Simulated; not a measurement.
# Te_O in BiPO4 (P2_1/m), charge 0, part 2 of 2

How does the lattice of BiPO4 (P2_1/m) respond to Te_O at charge 0, and which states lie at the filling edge? The model is a cell of 72 host atoms with 1 O taken out and 1 Te put in.

Plane-wave PAW DFT, PBEsol; relaxation and single points of a defect supercell.

So far: The starting structure; Geometry, PBEsol.

## Step 2: Geometry, PBEsol (continued)

Level of this step: plane-wave PAW DFT, PBEsol; relaxation of all atoms of a defect supercell.

Relaxation path (22 of 23):

```
step  energy less that of the first step (eV)  largest force component (eV/Å)
   1                                   0.0000                         63.4367
   2                                 -16.8808                         15.3464
   3                                 -22.3364                          5.4375
   4                                 -25.1135                          1.5592
   5                                 -25.9959                          0.9248
   6                                 -26.4414                          0.2577
   7                                 -26.6952                          0.2926
   8                                 -26.8184                          0.2485
   9                                 -26.8955                          0.2473
  10                                 -26.9530                          0.4152
  11                                 -27.0035                          0.4038
  13                                 -27.0678                          0.2584
  14                                 -27.0778                          0.0993
  15                                 -27.0756                          0.1664
  16                                 -27.0883                          0.0520
  17                                 -27.0919                          0.0708
  18                                 -27.0934                          0.0601
  19                                 -27.0926                          0.0808
  20                                 -27.0953                          0.0327
  21                                 -27.0957                          0.0348
  22                                 -27.0963                          0.0219
  23                                 -27.0965                          0.0157
```

Relaxation steps 15, 19 were tried and not accepted.

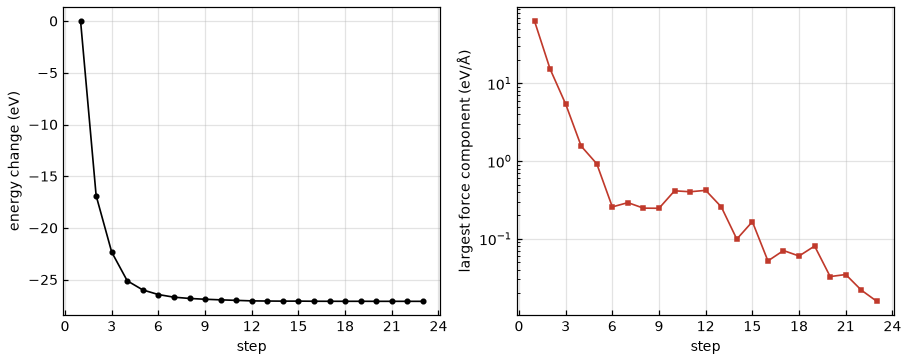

Energy and largest force along the relaxation.

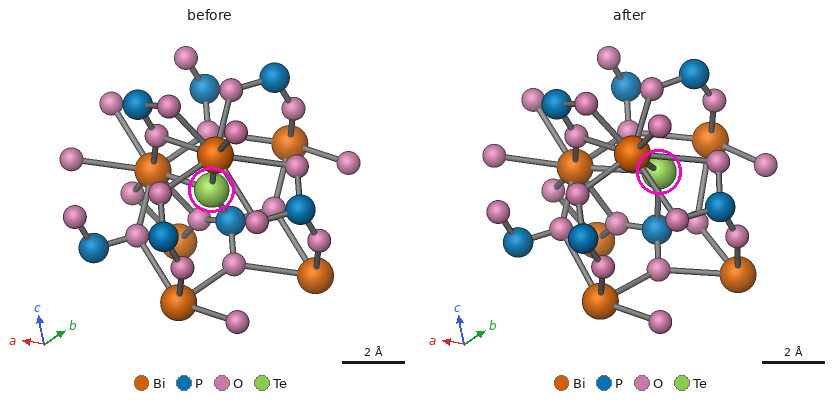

Before and after: the atoms that start within 5 Å of the centre. Te26, which moves most, is ringed if it is among them.

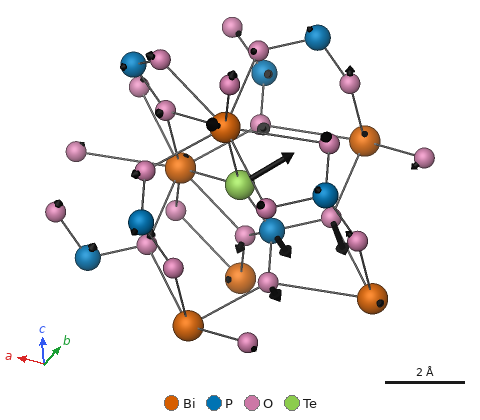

Displacements in the relaxation from the typed sites near the centre, exaggerated, the mean shift taken out; the longest in the cell stands for 1.02 Å.

The atoms that moved most (Å, from the sites as typed, ahead of the random displacement, the mean shift of all atoms taken out):

```
atom      dx      dy      dz  length
Te26  -0.937   0.256   0.301   1.017
 O32  -0.162  -0.947  -0.189   0.979
  P8  -0.225  -0.544  -0.176   0.614
 Bi6   0.246   0.375  -0.132   0.468
 O29  -0.135  -0.343  -0.130   0.391
 O65  -0.064  -0.344   0.092   0.362
 O17   0.051   0.291  -0.011   0.296
 O13  -0.199  -0.014   0.170   0.262
```

The largest force component ends at 0.0157 eV/Å, within the tolerance of 0.02 eV/Å. The energy fell by 27.10 eV, counted from the randomly displaced start.

Neighbours of Te26 at the end:

```
atom  distance (Å)
  P8         2.345
 Bi6         2.877
 O65         2.896
 O17         2.938
 O56         2.962
Bi38         2.974
 O32         3.001
 O71         3.013
```

## Step 3: Single point on the relaxed structure

The relaxed structure is kept and the sampling changed to a 2×2×2 shifted mesh. This run also reports how far each state near the gap is spread.

The sampling is now a 2×2×2 shifted mesh.

q0.point/input.yaml reads:

```yaml
crystal:
  checkpoint: "../q0.relax.run"
  host: checkpoint
basis:
  ecutwfc: 420
  xc_grid: 2
hamiltonian:
  xc: pbesol
kpoints:
  mp_grid: { grid: [2, 2, 2], shift: [0.5, 0.5, 0.5] }
scf:
  occupations: { method: fermi_dirac, width: 0.01 }
  max_iter: 100
output:
  forces: true
  eigenvalues: true
  charged_corrections:
    epsilon: [4.41, 4.08, 4.45]
    static_epsilon: [[43.13, 0.0, -29.93], [0.0, 29.24, 0.0], [-29.93, 0.0, 48.65]]
    defect_position: [0.577025, 0.341165, 0.405007]
  eigenstates: { localisation: true }
  populations: true
  band_densities: [{ bands: [v1, v1] }, { bands: [c1, c1] }]
  write_density: true
  write_potential: true
  volumetric_format: npy
checkpoint:
  read: "../q0.relax.run"
  write: "../q0.point.run"
  compress: false
  write_wavefunctions: false
  write_every: 100000
```

Run with:

```
$ dft run input.yaml --threads 4 --pin off --max-ram 7536MiB --backend cpu --events-out ev --progress --plain --runs-dir out
```

Numbers of over 12 decimals in the logs are rounded to 6 here.

The program printed:

```text
[...]
crystal.checkpoint: the structure is that of <dir>, a `relax` run, at its step 23: its result, under pbesol at a charge of 0 e; 72 atoms read, 0 with a starting moment; crystal.structure_sha256 for this input is
[...]
Crystal: 72 atoms, lattice volume = 960.266 Å³
Basis set: ecut = 420 eV, 18785 PW (Γ), exchange–correlation on 160×120×128 points (8 copies of the dense FFT grid, shifted against one another)
Bands: 341, of which v1, the nominal top of the filled ones, is band 269 counted from 1 (268 counted from 0)
Symmetry: 1 space group operations
[...]
k-points: 4 of 8 (time reversal used)
[...]
Stability of the state it starts from, as read at its close in the unpolarized treatment: not read negative (Ritz values of 1 − χ₀K, real part plus size of imaginary part, from 1.1 to 2.0, by its mixing steps under no symmetry)
[...]
iter 1 solved again at ethr=2.54e-7 eV; its pass at ethr=3.10e-3 eV (dr2=1.37e-3 eV) is discarded
[...]
SCF iter   6: F=-189063.578436 eV  HF=-189063.578436 eV  |F-HF|=2.15e-9  |Δ(HF+E_count)|=   9.92e-9  Δρ=1.22e-6  dr2=1.38e-8  ethr=1.86e-11  ⟨swp⟩=11.0  Hψ=8743  notcnv=0
SCF 1 converged in 6 iterations: F = -189063.578436 eV  dr2 = 1.38e-8
[...]
SCF converged after 6 iterations
Free energy (F): -189063.578436 eV
[...]
Internal energy: -189063.578436 eV  (E = F + TS)
E sigma→0 (E₀):  -189063.578436 eV
Fermi energy:    9.437548 eV
[...]
--- Forces (eV/Å), atoms counted from 1 ---
  atom   1  Bi    -0.00831078    -0.00289464    -0.00823339
  atom   2  Bi     0.00062247     0.00199383    -0.00226158
  [... 3 atoms left out ...]
  atom   6  Bi     0.01105730     0.00468864     0.00704046
  [... 1 atom left out ...]
  atom   8  P     -0.01428282    -0.00327305    -0.00136691
  [... 5 atoms left out ...]
  atom  14  O     -0.00139081    -0.00091943    -0.00204253
  [... 11 atoms left out ...]
  atom  26  Te    -0.00248494    -0.00250961    -0.00187513
  [... 2 atoms left out ...]
  atom  29  O      0.01520369     0.00125910     0.01390575
  [... 2 atoms left out ...]
  atom  32  O      0.02400484     0.00107707    -0.00664231
  atom  33  O     -0.01084801    -0.00051053    -0.00615728
  [... 4 atoms left out ...]
  atom  38  Bi    -0.00840349    -0.00275694     0.00462238
  [... 18 atoms left out ...]
  atom  57  O     -0.00411481    -0.00766923    -0.00121330
  [... 7 atoms left out ...]
  atom  65  O      0.00986961     0.00469054     0.01252395
  [... 7 atoms left out ...]
  max |Σ_I F_I| component: 2.93e-5 eV/Å
--- Band table (eV) ---
[...]
[... further k-points left out ...]
--- Löwdin populations: 72 sites ---
  site symbol       q [e]
     0     Bi     13.4363
     1     Bi     13.4226
  [... 3 atoms left out ...]
     5     Bi     13.5774
  [... 1 atom left out ...]
     7      P      3.2422
  [... 5 atoms left out ...]
    13      O      6.7728
  [... 11 atoms left out ...]
    25     Te     15.9447
  [... 2 atoms left out ...]
    28      O      6.7807
  [... 2 atoms left out ...]
    31      O      6.7924
    32      O      6.7919
  [... 4 atoms left out ...]
    37     Bi     13.5970
  [... 18 atoms left out ...]
    56      O      6.8158
  [... 7 atoms left out ...]
    64      O      6.8146
  [... 7 atoms left out ...]
  spilling = 0.011270 (of n_electrons = 538.000000)
--- Band densities, each state counted as filled ---
  window                                       electrons  max residual (eV)  cut levels
  bands: [v1, v1]                               2.000000             2.0e-9           0
  bands: [c1, c1]                               2.000000             3.1e-4           0
```

Elapsed: 50 s, on 4 threads of Intel Xeon 6975P-C (Granite Rapids), shared host; peak memory 5.4 GiB.

In the SCF lines HF is the Harris–Foulkes energy and dr2 the Hartree energy of the density residual, in eV; the loop may stop once dr2 is under the threshold and the program's other checks hold. Hψ counts applications of the Hamiltonian.

Under PBEsol at a 2×2×2 shifted mesh the largest force component on this structure is 0.02 eV/Å.

States next to the filling edge at the first k-point, on the run's own zero (eigenstates.tsv). The participation number counts the atoms that a state is spread over, of 72; bands count from 0.

```
spin  band  energy (eV)  occupation  participation  largest share on  share
both   263        6.675        2.00           42.2               O72   0.06
both   264        6.714        2.00           41.3               O16   0.05
both   265        6.852        2.00           43.8               O34   0.05
both   266        7.173        2.00           13.7              Te26   0.19
both   267        7.754        2.00            5.5              Te26   0.40
both   268        8.146        2.00            4.6              Te26   0.44
both   269       10.726        0.00           24.2              Bi37   0.10
both   270       11.002        0.00           17.8              Bi37   0.16
both   271       11.319        0.00           24.3               Bi6   0.13
both   272       11.441        0.00           34.8              Bi42   0.10
both   273       11.483        0.00           28.8               Bi3   0.11
```

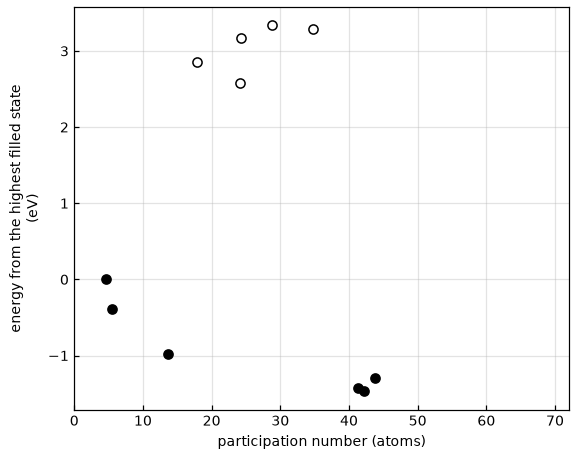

States next to the filling edge at the first k-point: energy against spread. Filled marks are occupied, open marks empty.

Under PBEsol at the first k-point of a 2×2×2 shifted mesh, the highest filled state is spread over 5 of 72 atoms, and the lowest empty one, 2.58 eV above it, is spread over 24 of 72 atoms.

Löwdin populations of the atoms near the centre, and their excess over far atoms of the same element, which can also hold differences between inequivalent host sites (the log counts sites from 0):

```
atom  distance from the centre (Å)  electrons  excess
Te26                          1.01     15.945       -
  P8                          2.16      3.242   0.352
Bi38                          2.37     13.597   0.176
 O14                          2.62      6.773  -0.021
 O33                          2.71      6.792  -0.002
 O57                          2.72      6.816   0.022
 Bi6                          2.81     13.577   0.156
 O29                          2.88      6.781  -0.013
```

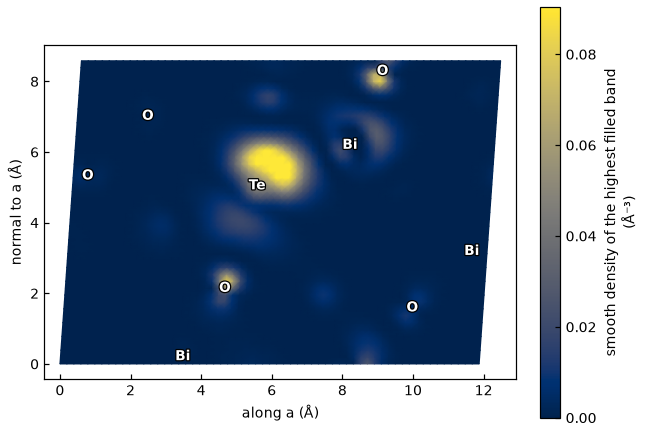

Smooth density of the highest filled band in the ab plane at fractional z = 0.405, through the centre, with atoms of Bi and O and Te within 0.45 Å of it.

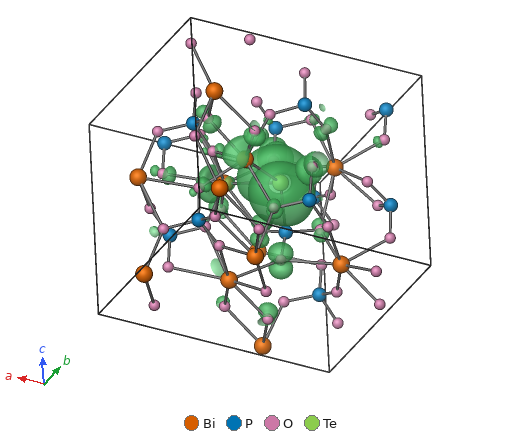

Surface of smooth density of the highest filled band = 0.015 Å⁻³, which holds about 70 % of the integral of its size. Bonds to atoms that aren't drawn are left out.

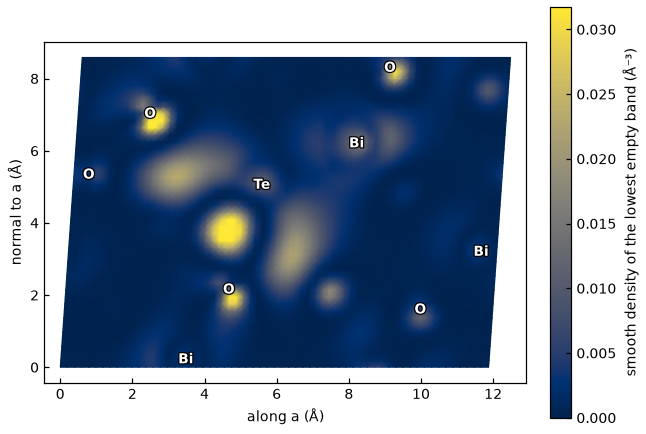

Smooth density of the lowest empty band in the ab plane at fractional z = 0.405, through the centre, with atoms of Bi and O and Te within 0.45 Å of it.

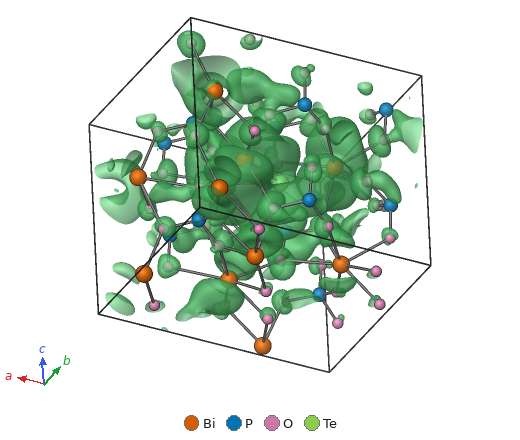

Surface of smooth density of the lowest empty band = 0.0033 Å⁻³, which holds about 70 % of the integral of its size. Bonds to atoms that aren't drawn are left out.

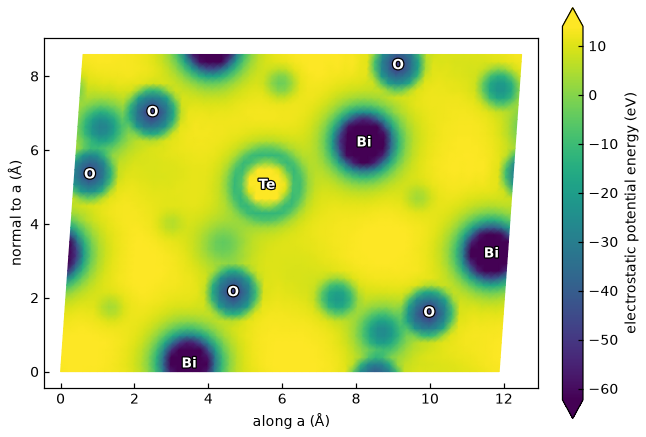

Electrostatic potential energy in the ab plane at fractional z = 0.405, through the centre, with atoms of Bi and O and Te within 0.45 Å of it. With pseudopotentials it is smooth inside the atoms' cores, unlike the true potential.

## Step 4: Results

| Property | Result |
| --- | --- |
| charge | 0 |
| total moment | none, the run has no spin polarisation |
| energy gained in the first finished relaxation of this state as set up | 27.10 eV, from the randomly displaced start |
| largest displacement from the ideal sites | 1.02 Å |
| neighbours of Te26 | P 2.35, Bi 2.88, O 2.90, O 2.94, O 2.96, Bi 2.97, O 3.00, O 3.01 Å |
| move of Te26 off its site | 1.02 Å |
| highest filled state at the first k-point | spread over 5 of 72 atoms |
| lowest empty state at the first k-point | 2.58 eV above it, spread over 24 of 72 atoms |

In words: At charge 0 the cell relaxes by 27.10 eV from its start (a figure that depends in part on that start) in its first finished relaxation; after the last one (PBEsol) atoms stand up to 1.02 Å from the ideal sites; at the first k-point the highest filled state is spread over 5 of 72 atoms and the lowest empty one lies 2.58 eV above it. The energy fell by 27.097 eV from the randomly displaced start; against the sites as typed, Te26 ends farthest off, by 1.02 Å, once the mean shift is taken out. Te26 ends 1.01 Å from where it was put, so the defect's name tells the start alone. Atoms in the farther half of the cell moved by 0.10 Å (median): the host may distort by itself, the coarse k-points may move its atoms, or the cell is too small for the defect's strain, so these moves and energies may not be those of an isolated defect. What this leaves open: the images are only 8.6 Å apart; PBEsol makes the gap too small and tends to spread out bound carriers; spin–orbit coupling, which can matter with heavy atoms, is left out.

[Logs are printed without paths, hosts, clocks, repeated set-up lines and the standing remarks that a program may print on its own settings, such as how far it seeks lower states.]

[Hosts, paths, dates, database ids (printed as entryN), source tags and the programs' standing remarks are cut or masked in the printed files.]

[A defect's name tells the site on which it was built; relaxed atoms can leave that site.]

[For some hosts the program warned that the k-mesh of the response run may be too coarse for force constants and the static dielectric constant; such warnings are not shown here.]
